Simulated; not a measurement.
# Polarisability and absorbance of two-dimensional WSO (model structure), part 2 of 2

Wanted: the polarisability per area and the absorbance of a WSO (model structure) sheet. The cell was made here by substitution or stacking, whether or not such a phase is known.

DFT, PBE, plane-wave PAW, default files, scalar-relativistic, independent-particle optical response without local fields.

So far: The structure; Relaxation.

## (3) Ground state and bands

First the ground state: is it a metal or has it a gap?

This step: DFT, PBE, plane-wave PAW, default files, scalar-relativistic, ground state.

File input.yaml:

```yaml
crystal:
  lattice:
    - [3.0054198889, 0.0, 0.0]
    - [1.5027099444, 2.6027699728, 0.0]
    - [0.0, 0.0, 29.4699852941]
  atoms:
    - { symbol: W, position: [0.3333333333, 0.3333333333, 0.3296899222] }
    - { symbol: S, position: [0.0, 0.0, 0.2742074772] }
    - { symbol: O, position: [0.0, 0.0, 0.3692456384] }
  periodic: [true, true, false]
kpoints:
  mp_grid: { grid: [9, 9, 1] }
  band_path:
    path:
      - [0.0, 0.0, 0.0]
      - [0.0, -0.5, 0.0]
      - [0.33333333, -0.33333333, 0.0]
      - [0.0, 0.0, 0.0]
    npoints: 20
scf:
  occupations: { method: fermi_dirac, width: 0.05 }
  n_extra_bands: 7
hamiltonian:
  xc: pbe
  pseudopotentials: { kind: paw }
output:
  forces: true
  stress: true
  populations: true
  write_bands: true
  write_density: true
  write_potential: true
  elf: true
  volumetric_format: npy
```

Run with:

```
$ dft run input.yaml --threads 4 --pin off --max-ram 8192MiB --backend cpu --events-out ev --progress --plain --runs-dir out
```

Numbers of over 12 decimals in the logs are rounded to 6 here.

What it wrote:

```text
[...]
Crystal: 3 atoms, lattice volume = 230.527 Å³
Basis set: ecut = 420 eV, 4359 PW (Γ), exchange–correlation on 48×48×400 points (8 copies of the dense FFT grid, shifted against one another)
Bands: 20, of which v1, the nominal top of the filled ones, is band 13 counted from 1 (12 counted from 0)
Symmetry: 6 space group operations
[...]
k-points: 12 of 81 (time reversal used)
[...]
SCF iter   1: F=—  HF=-11855.678825 eV  |F-HF|=—  |Δ(HF+E_count)|=         —  Δρ=4.26e-3  dr2=6.29e-2  ethr=1.77e-3  ⟨swp⟩=16.2  Hψ=2528  notcnv=0  defer=1
[...]
SCF iter   9: F=-11855.677233 eV  HF=-11855.677233 eV  |F-HF|=2.91e-9  |Δ(HF+E_count)|=   6.59e-8  Δρ=3.52e-6  dr2=1.74e-8  ethr=3.85e-10  ⟨swp⟩=29.8  Hψ=3042  notcnv=0
SCF 1 converged in 9 iterations: F = -11855.677233 eV  dr2 = 1.74e-8
[...]
NSCF: frozen V_eff on 61 k-points
SCF converged after 9 iterations
Free energy (F): -11855.677233 eV
[...]
Internal energy: -11855.677233 eV  (E = F + TS)
E sigma→0 (E₀):  -11855.677233 eV
Entropy (-TS):   -0.000000 eV (-0.000 meV/atom)
Fermi energy:    -4.855356 eV
[...]
--- Forces (eV/Å), atoms counted from 1 ---
  atom   1  W      0.00000000     0.00000000    -0.00580537
  atom   2  S      0.00000000     0.00000000     0.00677196
  atom   3  O      0.00000000     0.00000000    -0.00094866
  max |Σ_I F_I| component: 1.79e-5 eV/Å
--- 2D stress c σ (N/m, compression-positive) ---
       -0.010736       0.000000       0.000000
        0.000000      -0.010736       0.000000
        0.000000       0.000000       0.000000
  P = ½ c Tr σ = -0.0107 N/m
--- Band table (eV; the first three rows and the last of 12) ---
  k-point 0: bands = [... 9 lower, -9.1039, -7.8393, -7.8393, -5.6140, -3.2784, -3.2784, -2.7513, -2.7513, ... 3 higher]
  k-point 1: bands = [... 9 lower, -9.1457, -8.2154, -8.0175, -5.8580, -3.4452, -3.2817, -3.0253, -2.4883, ... 3 higher]
  k-point 2: bands = [... 9 lower, -9.9391, -8.4806, -8.2250, -6.6107, -3.6644, -3.3165, -2.8152, -1.8337, ... 3 higher]
  k-point 11: bands = [... 9 lower, -10.6443, -9.8199, -8.8199, -6.5619, -4.0631, -2.4845, -1.6290, -0.8795, ... 3 higher]
  the weakly bound empty levels are not read free of the cell's end (no_gap_told)
--- Löwdin populations: 3 sites ---
  site symbol       q [e]
     0      W     13.1176
     1      S      6.0701
     2      O      6.5963
  spilling = 0.008305 (of n_electrons = 26.000000)
```

Wall time 5.9 s (4 threads of Arm Neoverse V1, shared host); peak memory 0.53 GiB.

The column dr2 measures how far the density is from self-consistency, as an energy; F and HF (Harris–Foulkes) agree once it is small.

Read-outs, printed or worked out from the files:

```
free energy                  : -11855.6772 eV
Fermi energy                 : -4.855 eV
gap by band count            : 1.551 eV
electrons                    : 26
symmetry operations          : 6
gap on the path              : 1.551 eV
least direct gap on the path : 2.326 eV
```

There is a gap, 1.55 eV on the path, so no carriers' term is needed. The cell is left with forces up to 0.01 eV/Å after its relaxation.

Electronic bands along the path, in eV, zero at the Fermi level; v1 is the highest filled band, c1 the lowest empty one:

```tsv
point	v4	v3	v2	v1	c1	c2	c3	c4
Γ	-4.25	-2.98	-2.98	-0.76	1.58	1.58	2.10	2.10
M	-5.87	-3.78	-3.09	-2.10	1.76	2.22	2.79	3.85
K	-5.79	-4.96	-3.96	-1.71	0.79	2.37	3.23	3.98
Γ	-4.25	-2.98	-2.98	-0.76	1.58	1.58	2.10	2.10
```

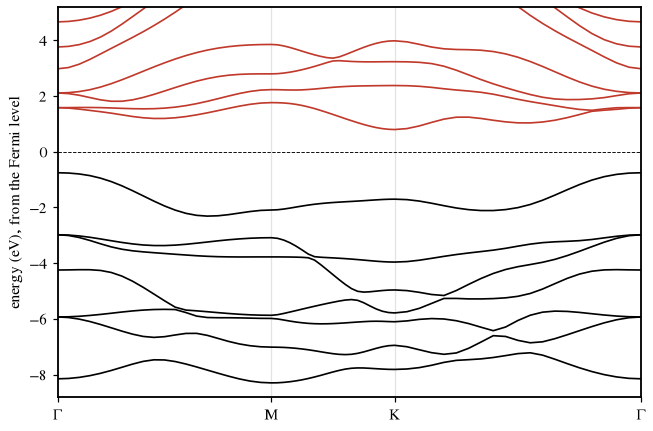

Electronic bands along the path; lines of filled and empty bands in two colours.

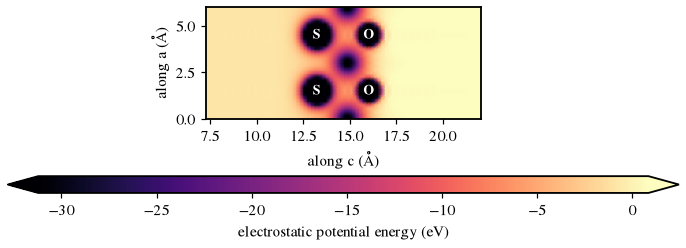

Electrostatic potential energy in the ca plane at fractional y = 1.000, with atoms of S and O within 0.2 Å of it. With pseudopotentials it is smooth inside the atoms' cores, unlike the true potential. The map starts off the cell's origin, so that atoms lie inside it. The far vacuum is left out of the map.

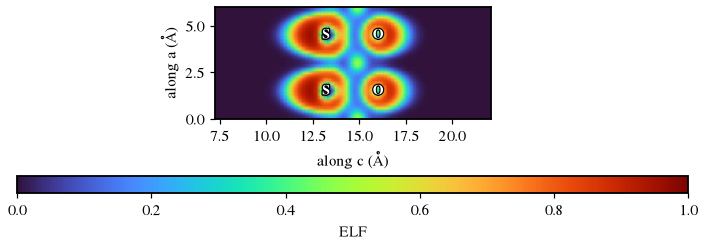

ELF in the ca plane at fractional y = 1.000, with atoms of S and O within 0.2 Å of it. It is the smooth field of the valence electrons, not physical close to the nuclei. The map starts off the cell's origin, so that atoms lie inside it. The far vacuum is left out of the map.

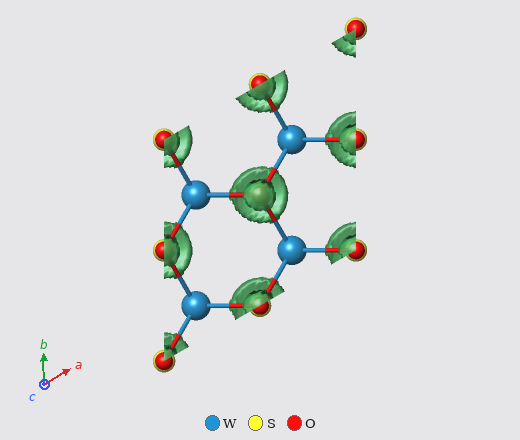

Surface of ELF = 0.85. 2×2×1 cells are drawn. Bonds to atoms that aren't drawn are left out.

## (4) Spectrum

With the density converged, the vertical transitions are summed over the zone.

This step: DFT, PBE, plane-wave PAW, default files, scalar-relativistic, independent-particle optical response without local fields.

input.yaml, the sections that differ from step 3:

```yaml
kpoints:
  mp_grid: { grid: [9, 9, 1] }
scf:
  occupations: { method: fixed }
output:
  optics:
    e_range: [0, 15]
    de: 0.05
    sigma: 0.2
    nscf_kmesh: { grid: [21, 21, 1] }
    bands: { spectra_wanted_up_to: 15 }
# crystal, hamiltonian: as in step 3
```

What it wrote:

```text
[...]
Crystal: 3 atoms, lattice volume = 230.527 Å³
Basis set: ecut = 420 eV, 4359 PW (Γ)
Bands: 17, of which v1, the nominal top of the filled ones, is band 13 counted from 1 (12 counted from 0)
Symmetry: 6 space group operations
[...]
k-points: 12 of 81 (time reversal used)
[...]
SCF iter   1: F=—  HF=-11855.678566 eV  |F-HF|=—  |Δ(HF+E_count)|=         —  Δρ=4.26e-3  dr2=6.29e-2  ethr=1.77e-3  ⟨swp⟩=7.8  Hψ=1424  notcnv=0  defer=24
[...]
SCF iter  13: F=-11855.677225 eV  HF=-11855.677225 eV  |F-HF|=3.64e-12  |Δ(HF+E_count)|=  3.82e-11  Δρ=2.02e-8  dr2=1.56e-12  ethr=1.00e-12  ⟨swp⟩=2.8  Hψ=438  notcnv=0
SCF 1 converged in 13 iterations: F = -11855.677225 eV  dr2 = 1.56e-12
[...]
output.optics: what the bands over the 56 summed would add to eps1, eps2 and the energy-loss function is held between a lower and an upper bound (7 Lanczos steps). eps1, eps2 and their loss function (loss_summed_bands) are given on every row as the summed bands alone make them. Along an axis, on a row where the two bounds hold the loss function to about 1 % of the greater of itself and 0.5 % of |1/eps|, its cell (loss_completed) is given, with the completed eps1 and eps2 that it is formed of (a cell that is left empty reads nan in the table and null in the record). The two bounds hold it so along every axis on all 301 rows up to 15.000 eV. [rest of the remark cut]
SCF converged after 13 iterations
Free energy (F): -11855.677225 eV
[...]
Internal energy: -11855.677225 eV  (E = F + TS)
E sigma→0 (E₀):  -11855.677225 eV
Fermi energy:    -5.613865 eV
[...]
--- Band table (eV; the first three rows and the last of 12) ---
  k-point 0: bands = [... 9 lower, -9.1038, -7.8392, -7.8392, -5.6139, -3.2783, -3.2783, -2.7513, -2.7513]
  k-point 1: bands = [... 9 lower, -9.1456, -8.2153, -8.0175, -5.8579, -3.4451, -3.2816, -3.0251, -2.4883]
  k-point 2: bands = [... 9 lower, -9.9390, -8.4804, -8.2249, -6.6106, -3.6643, -3.3164, -2.8151, -1.8336]
  k-point 11: bands = [... 9 lower, -10.6442, -9.8198, -8.8198, -6.5618, -4.0630, -2.4844, -1.6289, -0.8795]
```

Run time: 49 s. Hardware: 4 threads; peak memory 1.2 GiB; 3.2 min of CPU time.

Read-outs, printed or worked out from the files:

- static polarisability along x: 5.460 Å
- onset (0.5 % absorbance, or the direct gap if higher): 2.326 eV
- strongest absorbance peak: 4.967 eV
- peak absorbance: 24.33 %
- least direct gap on the mesh: 2.326 eV
- bands summed: 56
- spectra valid up to: 21.02 eV
- program's estimate of the k-sum error in Im epsilon: 0.69 %
- electrons in the f-sum: 19.06

The absorbance of the free sheet, E ∥ x or y has structure finer than the step of the table below, so its rows give means over 1 eV, whole bins alone (the curve runs from 0 to 15 eV). Peaks (eV: height): 3.3: 14.6, 5.0: 24.3, 8.5: 16.2, 11.8: 11.2.

Absorbance of the free sheet, E ∥ x or y against photon energy; means over each step:

```tsv
photon energy (eV)	absorbance of the free sheet, E ∥ x or y (%)
1	0
2	1.88
3	12.8
4	11.0
5	18.4
6	14.2
7	11.3
8	13.7
9	12.6
10	9.61
11	8.48
12	10.3
13	6.05
14	6.54
```

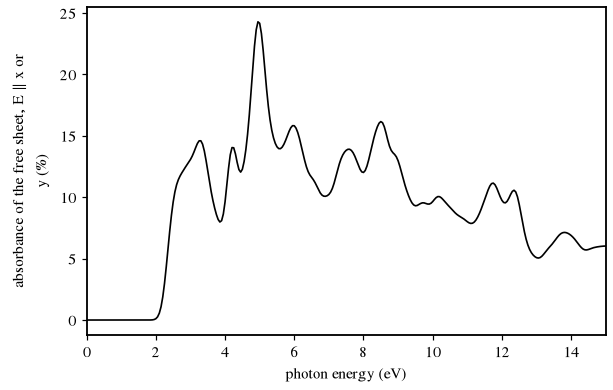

Absorbance of the free sheet, E ∥ x or y, plotted against photon energy.

Table of Im polarisability per area, E ∥ x or y by photon energy; read off at these points:

```tsv
photon energy (eV)	Im polarisability per area, E ∥ x or y (Å)
1.50	0
2.00	0.0855
2.50	6.74
3.00	7.94
3.25	8.33
3.50	6.23
4.00	4.21
4.20	6.16
4.50	4.92
5.00	10.3
5.50	4.72
6.00	4.97
6.50	3.19
7.00	2.56
7.50	3.38
8.00	2.69
8.50	3.60
9.00	2.62
9.50	1.70
10.00	1.68
10.50	1.52
11.00	1.25
11.50	1.49
12.00	1.42
12.50	1.31
13.00	0.648
13.50	0.791
14.00	0.832
14.50	0.661
15.00	0.672
```

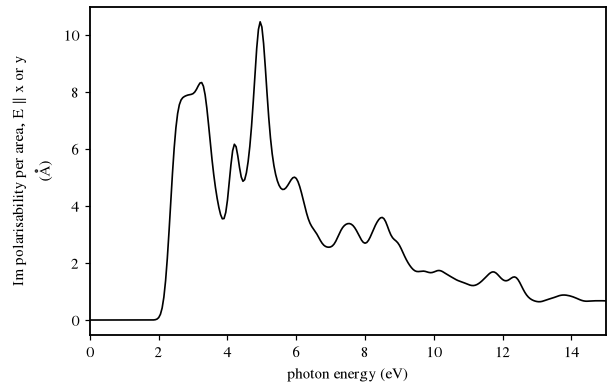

Im polarisability per area, E ∥ x or y, plotted against photon energy.

Table of Re polarisability per area, E ∥ x or y by photon energy:

```tsv
photon energy (eV)	Re polarisability per area, E ∥ x or y (Å)
0	5.46
2	8.66
4	4.32
6	-1.19
8	-0.649
10	-1.14
12	-1.16
14	-0.908
```

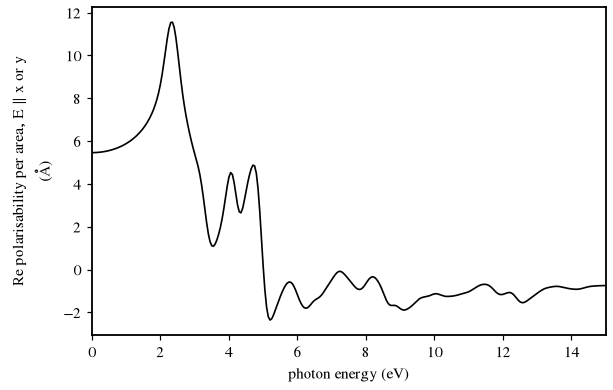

Re polarisability per area, E ∥ x or y, plotted against photon energy.

## (5) Static response with local fields

A static field by perturbation theory: the induced potential is included, and the Born charges come with it.

This step: DFT, PBE, plane-wave PAW, default files, scalar-relativistic, static field response by perturbation theory with local fields.

input.yaml, as its differences from that of step 4:

```diff
@@ -17,8 +17,2 @@
   pseudopotentials: { kind: paw }
-output:
-  optics:
-    e_range: [0, 15]
-    de: 0.05
-    sigma: 0.2
-    nscf_kmesh: { grid: [21, 21, 1] }
-    bands: { spectra_wanted_up_to: 15 }
+dielectric: {}
```

What it wrote:

```text
[...]
Crystal: 3 atoms, lattice volume = 230.527 Å³
Basis set: ecut = 420 eV, 4359 PW (Γ), exchange–correlation on 48×48×400 points (8 copies of the dense FFT grid, shifted against one another)
Bands: 17, of which v1, the nominal top of the filled ones, is band 13 counted from 1 (12 counted from 0)
Symmetry: 6 space group operations
k-points: 25 of 81 (irreducible under 2 space group operations, time reversal used)
[...]
SCF iter   1: F=—  HF=-11855.678476 eV  |F-HF|=—  |Δ(HF+E_count)|=         —  Δρ=4.26e-3  dr2=6.28e-2  ethr=1.77e-3  ⟨swp⟩=7.7  Hψ=2985  notcnv=0  defer=50
[...]
SCF iter  14: F=-11855.677233 eV  HF=-11855.677233 eV  |F-HF|=3.27e-11  |Δ(HF+E_count)|=  1.82e-11  Δρ=5.57e-8  dr2=1.70e-11  ethr=1.00e-12  ⟨swp⟩=2.6  Hψ=692  notcnv=0
SCF 1 converged in 14 iterations: F = -11855.677233 eV  dr2 = 1.70e-11
[...]
DFPT response loops at Γ: preconditioner auto → none (the input reference at scf.mixing.eps_inf says where Resta's filter doesn't serve); β = 0.50; Broyden in place of MSR1
── the response to a field inside a basis, on 10×10×1 k-points: an SCF that follows is theirs, and a resumed run solves both again ──
Bands: 14, of which v1, the nominal top of the filled ones, is band 13 counted from 1 (12 counted from 0)
k-points: 30 of 100 (irreducible under 2 space group operations, time reversal used)
[...]
Eigensolver: Dense (30 Hₖ)
SCF iter   1: F=—  HF=-11855.672363 eV  |F-HF|=—  |Δ(HF+E_count)|=         —  Δρ=1.57e-4  dr2=1.13e-5  ethr=1.00e-1
[...]
SCF iter   5: F=-11855.672368 eV  HF=-11855.672368 eV  |F-HF|=3.72e-9  |Δ(HF+E_count)|=   8.29e-7  Δρ=9.58e-6  dr2=9.02e-8  ethr=3.75e-8
SCF 1 converged in 5 iterations: F = -11855.672368 eV  dr2 = 9.02e-8
[...]
SCF converged after 14 iterations
Free energy (F): -11855.677233 eV
[...]
Internal energy: -11855.677233 eV  (E = F + TS)
E sigma→0 (E₀):  -11855.677233 eV
Fermi energy:    -5.613977 eV
[...]
--- Band table (eV; the first three rows and the last of 25) ---
  k-point 0: bands = [... 9 lower, -9.1039, -7.8393, -7.8393, -5.6140, -3.2784, -3.2784, -2.7513, -2.7513]
  k-point 1: bands = [... 9 lower, -9.1457, -8.2154, -8.0175, -5.8580, -3.4452, -3.2817, -3.0253, -2.4883]
  k-point 2: bands = [... 9 lower, -9.9391, -8.4805, -8.2250, -6.6107, -3.6644, -3.3165, -2.8152, -1.8337]
  k-point 24: bands = [... 9 lower, -10.1874, -9.8124, -8.6644, -6.7197, -3.6982, -2.5582, -1.7018, -1.2407]
--- Dielectric response (ions clamped): 3 representative field directions + reference, inside a basis on a mesh of 100 k-points (Σ response iterations 18) ---
  ε∞ (high-frequency dielectric tensor):
        3.220810     0.000000    -0.000000
        0.000000     3.220810     0.000000
       -0.000000     0.000000     1.145541
  α∞ (the layer's polarisability for a field applied outside it; Å, Gaussian; ε∞ is over the cell's 29.470 Å):
        5.208125     0.000000    -0.000000
        0.000000     5.208125     0.000000
       -0.000000     0.000000     0.341316
  Born effective charges Z* (e; rows j = field, columns β = displacement):
    site 0:
         1.59046    0.00000    0.00000
         0.00000    1.59046    0.00000
         0.00000    0.00000    0.20946
    site 1:
         0.60784    0.00000   -0.00000
         0.00000    0.60784    0.00000
        -0.00000    0.00000    0.01493
    site 2:
        -2.19830   -0.00000    0.00000
        -0.00000   -2.19830   -0.00000
         0.00000   -0.00000   -0.22439
  Z* charge neutrality: 1.032e-3 e pre-enforcement
  solved inside a basis spanned on kpoints, on 10×10×1 k-points, its susceptibility summed on 14×14×1: ε∞ is read to err by 8.7e-3, Z* by 1.5e-2 e (field_mesh: kpoints solves on kpoints); Z* is corrected for what the basis lacks
```

The job ended after 29 s (4 threads; peak memory 0.89 GiB).

This step gave:

- static polarisability along x: 5.208 Å

Polarisability per area with local fields (Å):

```
5.21 0.00 0.00
0.00 5.21 0.00
0.00 0.00 0.34
```

Diagonal elements. Born, by row:

```tsv
atom	Z*xx (e)	Z*yy (e)	Z*zz (e)
W1	1.59	1.59	0.209
S2	0.608	0.608	0.015
O3	-2.198	-2.198	-0.224
```

The principal values of the polarisability per area with local fields are 0.34, 5.21 and 5.21 Å.

## (6) Results

| Quantity | Value |
| --- | --- |
| gap on the path | 1.55 eV |
| least direct gap on the path | 2.33 eV |
| static polarisability along x | 5.46 Å |
| onset (0.5 % absorbance, or the direct gap if higher) | 2.33 eV |
| strongest absorbance peak | 4.97 eV |
| peak absorbance | 24.3 % |
| static polarisability along x (static response with local fields) | 5.21 Å |

In words: At this level (PBE, independent particles) the WSO sheet has a static in-plane polarisability of 5.46 Å (5.21 Å with local fields) and absorbs 3.0 % of green light at normal incidence. The gap is indirect (1.55 eV), so absorption without phonons can begin only at the direct gap of 2.33 eV. Lines 0.2 eV wide carry a tail of absorption under the direct gap, past the threshold already at 2.09 eV. In the base run the highest peak of the absorbance is 24.3 % of normally incident light, at 4.97 eV (E ∥ x, up to 15 eV). With local fields and the functional's kernel the static response is 5.21 against 5.46 for independent particles (-5 %). In the base spectrum excitons and phonon-assisted transitions are missing, and so are local fields; PBE gaps are as a rule too small, which pulls the onset down and the polarisability up. In the base run ε includes the program's bounded estimate of what the bands above those summed add. Spin-orbit coupling is left out although heavy atoms are present. In the base run the cell is 29.5 Å high, and the in-plane polarisability is (ε − 1) times that height over 4π; a run in another cell uses its own height.

[Logs are printed without paths, hosts, clocks, repeated set-up lines and the standing remarks that a program may print on its own settings, such as how far it seeks lower states.]

[Hosts, paths, dates, database ids (printed as entryN), source tags and the programs' standing remarks are cut or masked in the printed files.]
